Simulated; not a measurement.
# CH₃BF₂GeO: molecular dynamics

CH₃BF₂GeO, SMILES FB(F)[CH]1[O][GeH2]1, computed with RKS revPBE-d3bj/6-31G*.

The geometry comes from this level: PBE0-D4/def2-TZVP.

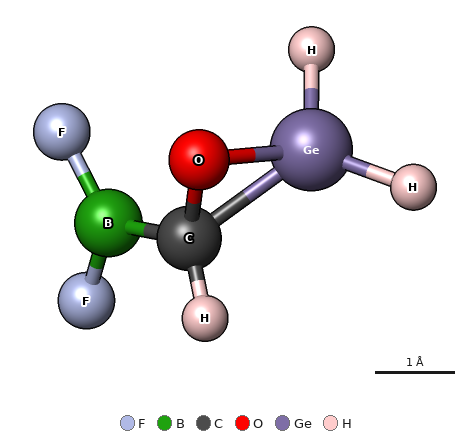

Fig. 1: The starting structure (ball-and-stick view, seen at a tilt). Sticks mark near contacts. Bond lengths as drawn: B–C 1.54 Å, B–F 1.32 Å, C–Ge 1.92 Å, C–H 1.09 Å, C–O 1.44 Å, Ge–H 1.52 Å and Ge–O 1.81 Å.

Input:
```yaml
crystal:
  periodic: [false, false, false]
  atoms:
    - {symbol: F, position_ang: [-0.472529, 0.288589, 2.530310]}
    - {symbol: B, position_ang: [0.294626, 0.354845, 1.452971]}
    - {symbol: F, position_ang: [1.166597, 1.345539, 1.392179]}
    - {symbol: C, position_ang: [0.117715, -0.651940, 0.300708]}
    - {symbol: O, position_ang: [1.095663, -0.704576, -0.751718]}
    - {symbol: Ge, position_ang: [-0.391989, 0.101501, -1.394154]}
    - {symbol: H, position_ang: [-0.357109, -1.608351, 0.526245]}
    - {symbol: H, position_ang: [-1.166938, -0.754888, -2.387671]}
    - {symbol: H, position_ang: [-0.197534, 1.582980, -1.685969]}
basis:
  gaussian: {orbitals: "6-31G*"}
hamiltonian: {xc: {name: revPBE}, dispersion: d3bj}
md: {timestep: 0.5 fs, n_steps: 30, ensemble: nvt_langevin, temperature: 700, initial_velocities: maxwell_boltzmann, friction: 0.01, seed: 656}
```

Run as:
```bash
dft run in.yaml --threads 4 --pin off --events-out ev --progress --plain --max-ram 10444MiB
```

Log:
```
Functional definition: revPBE
  name "revPBE"
  cite "Zhang & Yang, Phys. Rev. Lett. 80, 890 (1998) doi:10.1103/PhysRevLett.80.890"
  cite "Perdew, Burke & Ernzerhof, Phys. Rev. Lett. 77, 3865 (1996) doi:10.1103/PhysRevLett.77.3865"
  parameter kappa = 1.245
  parameter beta = 0.06672455060314922
  exchange = pbe_x(kappa = kappa, mu = beta*pi^2/3)
  correlation = pbe_c(beta = beta)
1186 factors; their error is unknown
mean field evaluation 1: about -65739.6359 eV, gradient 6.6e1 eV
mean field evaluation 2: about -65624.6097 eV, gradient 1.9e2 eV
mean field evaluation 4: about -65747.6648 eV, gradient 1.1e1 eV
mean field evaluation 8: about -65747.9656 eV, gradient 2.0e-1 eV
mean field evaluation 16: about -65747.9057 eV, gradient 1.3e-3 eV
mean field -65747.90572578 eV, -2416.1909698913 hartree, gradient 3.5e-5 eV, S^2 0.000000; 0 other end points of the search recorded, 0 dependent functions left out
the calculation of the forces begins
reference -65747.90577164 eV, -2416.1909715765 hartree; 36, 36 occupied and 80, 80 virtual orbitals, 1186 factors
md step     0: t =     0.00 fs  T =   622.2 K  F+E_penalty+E_count = -65748.32837468 eV  E_kin = 0.723856 eV  (30 SCF iters)
these checks for a lower state are left out or cut short: starts, cluster_reference, orbital_swaps, neighbouring_geometries, increment
1186 factors; their error is unknown
mean field -65747.91234664 eV, -2416.1912132035 hartree, gradient 1.6e-5 eV, S^2 0.000000; 0 other end points of the search recorded, 0 dependent functions left out
the calculation of the forces begins
reference -65747.91239249 eV, -2416.1912148885 hartree; 36, 36 occupied and 80, 80 virtual orbitals, 1186 factors
md step     1: t =     0.50 fs  T =   574.9 K  F+E_penalty+E_count = -65748.33463222 eV  E_kin = 0.668816 eV  (32 SCF iters, 3 dispersion substeps)
[... from here on the SCF iterations and repeated set-up lines of each step are left out, up to the last step ...]
md step     2: t =     1.00 fs  T =   599.8 K  F+E_penalty+E_count = -65748.33768048 eV  E_kin = 0.697805 eV  (32 SCF iters, 3 dispersion substeps)
md step     3: t =     1.50 fs  T =   626.5 K  F+E_penalty+E_count = -65748.33719105 eV  E_kin = 0.728862 eV  (32 SCF iters, 3 dispersion substeps)
md step     4: t =     2.00 fs  T =   601.3 K  F+E_penalty+E_count = -65748.33203869 eV  E_kin = 0.699568 eV  (32 SCF iters, 3 dispersion substeps)
md step     5: t =     2.50 fs  T =   562.4 K  F+E_penalty+E_count = -65748.32214425 eV  E_kin = 0.654304 eV  (32 SCF iters, 3 dispersion substeps)
md step     6: t =     3.00 fs  T =   519.6 K  F+E_penalty+E_count = -65748.30877214 eV  E_kin = 0.604420 eV  (32 SCF iters, 3 dispersion substeps)
md step     7: t =     3.50 fs  T =   500.3 K  F+E_penalty+E_count = -65748.29392389 eV  E_kin = 0.582060 eV  (32 SCF iters, 3 dispersion substeps)
md step     8: t =     4.00 fs  T =   498.1 K  F+E_penalty+E_count = -65748.27819686 eV  E_kin = 0.579460 eV  (32 SCF iters, 3 dispersion substeps)
md step     9: t =     4.50 fs  T =   497.0 K  F+E_penalty+E_count = -65748.26113823 eV  E_kin = 0.578203 eV  (32 SCF iters, 3 dispersion substeps)
md step    10: t =     5.00 fs  T =   495.6 K  F+E_penalty+E_count = -65748.24386029 eV  E_kin = 0.576532 eV  (32 SCF iters, 3 dispersion substeps)
md step    11: t =     5.50 fs  T =   492.7 K  F+E_penalty+E_count = -65748.22738856 eV  E_kin = 0.573217 eV  (32 SCF iters, 3 dispersion substeps)
md step    12: t =     6.00 fs  T =   452.1 K  F+E_penalty+E_count = -65748.21269371 eV  E_kin = 0.525966 eV  (31 SCF iters, 3 dispersion substeps)
md step    13: t =     6.50 fs  T =   440.8 K  F+E_penalty+E_count = -65748.20022673 eV  E_kin = 0.512833 eV  (31 SCF iters, 3 dispersion substeps)
md step    14: t =     7.00 fs  T =   441.6 K  F+E_penalty+E_count = -65748.19026412 eV  E_kin = 0.513751 eV  (32 SCF iters, 3 dispersion substeps)
md step    15: t =     7.50 fs  T =   426.8 K  F+E_penalty+E_count = -65748.18225226 eV  E_kin = 0.496505 eV  (32 SCF iters, 3 dispersion substeps)
md step    16: t =     8.00 fs  T =   446.6 K  F+E_penalty+E_count = -65748.17523534 eV  E_kin = 0.519585 eV  (32 SCF iters, 3 dispersion substeps)
md step    17: t =     8.50 fs  T =   440.5 K  F+E_penalty+E_count = -65748.16850038 eV  E_kin = 0.512438 eV  (32 SCF iters, 3 dispersion substeps)
md step    18: t =     9.00 fs  T =   423.3 K  F+E_penalty+E_count = -65748.16278246 eV  E_kin = 0.492410 eV  (31 SCF iters, 3 dispersion substeps)
md step    19: t =     9.50 fs  T =   384.1 K  F+E_penalty+E_count = -65748.15776609 eV  E_kin = 0.446875 eV  (32 SCF iters, 3 dispersion substeps)
md step    20: t =    10.00 fs  T =   388.5 K  F+E_penalty+E_count = -65748.15224807 eV  E_kin = 0.451982 eV  (32 SCF iters, 3 dispersion substeps)
md step    21: t =    10.50 fs  T =   361.3 K  F+E_penalty+E_count = -65748.14532961 eV  E_kin = 0.420291 eV  (33 SCF iters, 3 dispersion substeps)
md step    22: t =    11.00 fs  T =   310.8 K  F+E_penalty+E_count = -65748.13741334 eV  E_kin = 0.361535 eV  (32 SCF iters, 3 dispersion substeps)
md step    23: t =    11.50 fs  T =   301.3 K  F+E_penalty+E_count = -65748.12935336 eV  E_kin = 0.350555 eV  (33 SCF iters, 3 dispersion substeps)
md step    24: t =    12.00 fs  T =   287.0 K  F+E_penalty+E_count = -65748.11955402 eV  E_kin = 0.333892 eV  (33 SCF iters, 3 dispersion substeps)
md step    25: t =    12.50 fs  T =   308.4 K  F+E_penalty+E_count = -65748.10629469 eV  E_kin = 0.358828 eV  (33 SCF iters, 3 dispersion substeps)
md step    26: t =    13.00 fs  T =   301.9 K  F+E_penalty+E_count = -65748.08982667 eV  E_kin = 0.351222 eV  (33 SCF iters, 3 dispersion substeps)
md step    27: t =    13.50 fs  T =   289.5 K  F+E_penalty+E_count = -65748.07214747 eV  E_kin = 0.336750 eV  (34 SCF iters, 3 dispersion substeps)
md step    28: t =    14.00 fs  T =   265.4 K  F+E_penalty+E_count = -65748.05633313 eV  E_kin = 0.308739 eV  (34 SCF iters, 3 dispersion substeps)
md step    29: t =    14.50 fs  T =   252.1 K  F+E_penalty+E_count = -65748.04339738 eV  E_kin = 0.293251 eV  (34 SCF iters, 3 dispersion substeps)
these checks for a lower state are left out or cut short: starts, cluster_reference, orbital_swaps, neighbouring_geometries, increment
1186 factors; their error is unknown
mean field -65747.61625317 eV, -2416.1803319692 hartree, gradient 2.0e-5 eV, S^2 0.000000; 0 other end points of the search recorded, 0 dependent functions left out
the calculation of the forces begins
reference -65747.61629921 eV, -2416.1803336609 hartree; 36, 36 occupied and 80, 80 virtual orbitals, 1186 factors
1186 factors; their error is unknown
mean field evaluation 256: about -65741.7322 eV, gradient 5.2e1 eV
mean field -65747.61625317 eV, -2416.1803319692 hartree, gradient 2.0e-5 eV, S^2 0.000000; 1 other end points of the search recorded, 0 dependent functions left out
the calculation of the forces begins
reference -65747.61629921 eV, -2416.1803336609 hartree; 36, 36 occupied and 80, 80 virtual orbitals, 1186 factors
md step    30: t =    15.00 fs  T =   259.9 K  F+E_penalty+E_count = -65748.03367478 eV  E_kin = 0.302373 eV  (31 SCF iters, 3 dispersion substeps)
```

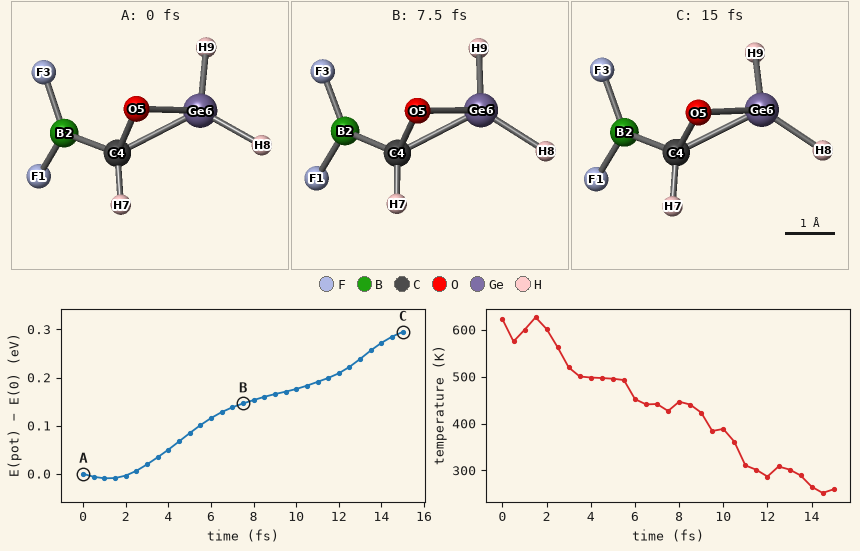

Fig. 2: Frames of the molecular dynamics (ball-and-stick, seen at a tilt) above the curves, on which the letters mark them. The trajectory kept here has 31 frames over 15 fs. The temperature starts at 622 K, ranges from 252 to 627 K and averages 340 K over the second half. The potential energy ends 0.295 eV above its first value. After an unweighted best fit of the last frame on the first, the root-mean-square displacement is 0.16 Å.

```
Total energy: -65748.03372081 eV, -2416.1956736220 hartree
Atom 0 at    -0.522355     0.168068     2.601567 Å, force    -0.029366     0.339064    -0.206295 eV/Å
Atom 1 at     0.222788     0.371903     1.498290 Å, force     1.562937     0.273437     0.020076 eV/Å
Atom 2 at     1.148693     1.378505     1.498601 Å, force    -0.851733    -0.402523     0.108746 eV/Å
Atom 3 at     0.101924    -0.630919     0.327575 Å, force    -0.195201    -1.108822    -0.365068 eV/Å
Atom 4 at     1.118934    -0.843153    -0.795411 Å, force    -1.355502     0.914656     0.566277 eV/Å
Atom 5 at    -0.372633     0.141726    -1.422757 Å, force     0.755674    -0.272339     1.452741 eV/Å
Atom 6 at    -0.376847    -1.584616     0.689098 Å, force     0.194636     0.451646    -0.746587 eV/Å
Atom 7 at    -1.496009    -0.461773    -2.221111 Å, force    -0.258205    -0.449942    -0.503761 eV/Å
Atom 8 at    -0.222524     1.659774    -1.334415 Å, force     0.176761     0.254823    -0.326128 eV/Å
Dipole moment:    -0.494760     0.062620    -0.412328 e Å
```

Trajectory as extended XYZ (Å, eV, eV/Å), 11 of the 31 frames kept, from step=0 to step=30:
```
9
Properties=species:S:1:pos:R:3:forces:R:3 step=0 time_fs=0.0 energy=-65748.32837 temperature=622.2
F    -0.4725    0.2886    2.5303   -0.6056  -0.1231   0.7799
B     0.2946    0.3548    1.4530   -0.0555  -0.2239  -0.2657
F     1.1666    1.3455    1.3922    0.6975   0.7396  -0.1276
C     0.1177   -0.6519    0.3007   -0.1990  -0.1606   0.4586
O     1.0957   -0.7046   -0.7517    1.2346  -0.4416  -0.2292
Ge   -0.3920    0.1015   -1.3942   -0.7449   0.4537  -0.3656
H    -0.3571   -1.6084    0.5262   -0.2090  -0.3772   0.0542
H    -1.1669   -0.7549   -2.3877   -0.1686  -0.1948  -0.2320
H    -0.1975    1.5830   -1.6860    0.0505   0.3279  -0.0725
9
Properties=species:S:1:pos:R:3:forces:R:3 step=3 time_fs=1.5 energy=-65748.33719 temperature=626.5
F    -0.4786    0.2745    2.5393   -0.3044  -0.0216   0.3294
B     0.2914    0.3670    1.4488   -0.4908  -0.7116   0.1937
F     1.1626    1.3485    1.4059    0.8419   0.9811  -0.1583
C     0.1106   -0.6501    0.3036    0.1599   0.1009   0.1383
O     1.0980   -0.7200   -0.7606    0.9082  -0.2193  -0.1580
Ge   -0.3883    0.1056   -1.3987   -0.6814   0.5377  -0.3975
H    -0.3268   -1.6133    0.5285   -0.4408  -0.5687   0.1784
H    -1.2284   -0.7401   -2.3758    0.0230  -0.0002  -0.0688
H    -0.1949    1.6219   -1.6425   -0.0156  -0.0983  -0.0572
9
Properties=species:S:1:pos:R:3:forces:R:3 step=6 time_fs=3.0 energy=-65748.30877 temperature=519.6
F    -0.4842    0.2606    2.5509    0.0267   0.0960  -0.1772
B     0.2880    0.3783    1.4441   -0.8824  -1.1070   0.7248
F     1.1598    1.3525    1.4177    0.9184   1.1413  -0.1755
C     0.1038   -0.6457    0.3050    0.2813  -0.1875  -0.0723
O     1.1011   -0.7358   -0.7677    0.5842   0.0467  -0.1245
Ge   -0.3858    0.1101   -1.4034   -0.6053   0.6267  -0.4185
H    -0.3015   -1.6297    0.5283   -0.4661  -0.2827   0.2209
H    -1.2811   -0.7228   -2.3734    0.2242   0.1798   0.0947
H    -0.1879    1.6622   -1.5945   -0.0810  -0.5132  -0.0724
9
Properties=species:S:1:pos:R:3:forces:R:3 step=9 time_fs=4.5 energy=-65748.26114 temperature=497.0
F    -0.4904    0.2484    2.5632    0.2817   0.1968  -0.5962
B     0.2821    0.3866    1.4414   -1.0929  -1.3351   1.1599
F     1.1571    1.3549    1.4293    0.9200   1.2080  -0.1789
C     0.0966   -0.6396    0.3061    0.3224  -0.6711  -0.2322
O     1.1055   -0.7506   -0.7750    0.2386   0.2967  -0.0531
Ge   -0.3832    0.1148   -1.4083   -0.5287   0.5439  -0.3591
H    -0.2853   -1.6455    0.5328   -0.4087   0.1560   0.1847
H    -1.3281   -0.7019   -2.3660    0.3679   0.2763   0.1877
H    -0.1869    1.6840   -1.5560   -0.1003  -0.6713  -0.1128
9
Properties=species:S:1:pos:R:3:forces:R:3 step=12 time_fs=6.0 energy=-65748.21269 temperature=452.1
F    -0.4964    0.2360    2.5749    0.4500   0.2885  -0.8694
B     0.2755    0.3923    1.4430   -1.1310  -1.4422   1.4049
F     1.1550    1.3571    1.4400    0.8459   1.1875  -0.1588
C     0.0893   -0.6332    0.3081    0.4215  -0.9730  -0.4241
O     1.1126   -0.7669   -0.7814   -0.1794   0.5513   0.0387
Ge   -0.3811    0.1204   -1.4121   -0.4542   0.2146  -0.2618
H    -0.2785   -1.6510    0.5373   -0.3931   0.3977   0.1585
H    -1.3764   -0.6772   -2.3580    0.5223   0.3561   0.2837
H    -0.1880    1.6868   -1.5192   -0.0819  -0.5805  -0.1719
9
Properties=species:S:1:pos:R:3:forces:R:3 step=15 time_fs=7.5 energy=-65748.18225 temperature=426.8
F    -0.5015    0.2241    2.5834    0.5087   0.3534  -0.9841
B     0.2670    0.3951    1.4468   -0.9492  -1.3841   1.4686
F     1.1529    1.3597    1.4500    0.6734   1.0554  -0.1323
C     0.0841   -0.6285    0.3105    0.5672  -0.8730  -0.6230
O     1.1192   -0.7825   -0.7862   -0.5525   0.7408   0.1110
Ge   -0.3794    0.1253   -1.4151   -0.3054  -0.0555  -0.0448
H    -0.2786   -1.6408    0.5442   -0.4646   0.2443   0.1688
H    -1.4221   -0.6341   -2.3397    0.5664   0.3024   0.2602
H    -0.1886    1.6804   -1.4816   -0.0440  -0.3838  -0.2244
9
Properties=species:S:1:pos:R:3:forces:R:3 step=18 time_fs=9.0 energy=-65748.16278 temperature=423.3
F    -0.5073    0.2117    2.5887    0.4797   0.3869  -0.9616
B     0.2569    0.3945    1.4539   -0.5632  -1.1772   1.3190
F     1.1506    1.3630    1.4612    0.4019   0.8161  -0.0935
C     0.0833   -0.6273    0.3122    0.7019  -0.4709  -0.7263
O     1.1230   -0.7989   -0.7899   -0.8284   0.8588   0.1726
Ge   -0.3780    0.1291   -1.4180   -0.0895  -0.1746   0.2712
H    -0.2814   -1.6206    0.5638   -0.5829  -0.1752   0.1584
H    -1.4562   -0.5880   -2.3122    0.4908   0.1712   0.1340
H    -0.1886    1.6757   -1.4374   -0.0103  -0.2350  -0.2738
9
Properties=species:S:1:pos:R:3:forces:R:3 step=21 time_fs=10.5 energy=-65748.14533 temperature=361.3
F    -0.5123    0.1999    2.5906    0.3756   0.3906  -0.8321
B     0.2461    0.3913    1.4612   -0.0467  -0.8351   1.1071
F     1.1482    1.3670    1.4726    0.0845   0.5179  -0.0649
C     0.0844   -0.6272    0.3152    0.6741  -0.4127  -0.7855
O     1.1238   -0.8138   -0.7939   -1.0512   0.9280   0.2866
Ge   -0.3768    0.1325   -1.4203    0.1469  -0.3633   0.6241
H    -0.2950   -1.6068    0.5932   -0.5404  -0.2686   0.0293
H    -1.4750   -0.5496   -2.2805    0.3097   0.0023  -0.0519
H    -0.1965    1.6625   -1.3949    0.0476   0.0409  -0.3128
9
Properties=species:S:1:pos:R:3:forces:R:3 step=24 time_fs=12.0 energy=-65748.11955 temperature=287.0
F    -0.5160    0.1886    2.5935    0.2389   0.3765  -0.6435
B     0.2355    0.3856    1.4713    0.5408  -0.4270   0.7984
F     1.1472    1.3704    1.4820   -0.2650   0.1829  -0.0201
C     0.0878   -0.6272    0.3177    0.4232  -0.7708  -0.6613
O     1.1236   -0.8253   -0.7964   -1.2088   0.9587   0.4029
Ge   -0.3756    0.1356   -1.4223    0.3569  -0.4991   0.9197
H    -0.3157   -1.6030    0.6287   -0.3057   0.0557  -0.2473
H    -1.4834   -0.5178   -2.2594    0.1196  -0.1526  -0.2163
H    -0.2037    1.6518   -1.3613    0.1002   0.2757  -0.3325
9
Properties=species:S:1:pos:R:3:forces:R:3 step=27 time_fs=13.5 energy=-65748.07215 temperature=289.5
F    -0.5198    0.1777    2.5985    0.1297   0.3662  -0.4661
B     0.2276    0.3786    1.4841    1.0794  -0.0243   0.4674
F     1.1475    1.3748    1.4895   -0.5989  -0.1451   0.0460
C     0.0939   -0.6284    0.3226    0.0581  -1.1899  -0.4764
O     1.1223   -0.8351   -0.7966   -1.3232   0.9571   0.5132
Ge   -0.3741    0.1389   -1.4231    0.6192  -0.4456   1.2480
H    -0.3442   -1.6015    0.6685    0.0211   0.4762  -0.5905
H    -1.4854   -0.4864   -2.2391   -0.1328  -0.3422  -0.4125
H    -0.2139    1.6513   -1.3437    0.1473   0.3476  -0.3289
9
Properties=species:S:1:pos:R:3:forces:R:3 step=30 time_fs=15.0 energy=-65748.03367 temperature=259.9
F    -0.5224    0.1681    2.6016   -0.0294   0.3391  -0.2063
B     0.2228    0.3719    1.4983    1.5629   0.2734   0.0201
F     1.1487    1.3785    1.4986   -0.8517  -0.4025   0.1087
C     0.1019   -0.6309    0.3276   -0.1952  -1.1088  -0.3651
O     1.1189   -0.8432   -0.7954   -1.3555   0.9147   0.5663
Ge   -0.3726    0.1417   -1.4228    0.7557  -0.2723   1.4527
H    -0.3768   -1.5846    0.6891    0.1946   0.4516  -0.7466
H    -1.4960   -0.4618   -2.2211   -0.2582  -0.4499  -0.5038
H    -0.2225    1.6598   -1.3344    0.1768   0.2548  -0.3261
```

Key numbers:

- outcome: finished
- mean temperature over the second half: 340 K
- trajectory: 30 steps, 15 fs
- ensemble: nvt_langevin
- temperature in the input: 700 K
- time step: 0.5 fs
- potential energy (last step): −65748.0337 eV
- mean-field energy (last step): −65747.6163 eV
- dispersion energy (last step): −0.4174 eV
- SCF solution under orbital rotations (last step): stable
- largest force (length of the vector) (last step): 1.731 eV/Å
- dipole moment (last step): 3.11 D
- hardware: 4 threads of INTEL XEON PLATINUM @ 2.10GHz, 23 GiB of memory available, shared host
- wall time: 25 s (CPU time 88 s)
- peak memory: 0.18 GiB

Remarks:

So short a trajectory is not equilibrated. The logged temperature at the start can lie below the typed one, since it is counted over all degrees of freedom. The mean temperature stays far from the 700 K of the thermostat over the second half: the run isn't equilibrated.

Hardware: 4 threads of Intel Xeon Platinum 8581C. The machine was shared, and the program was a development build.
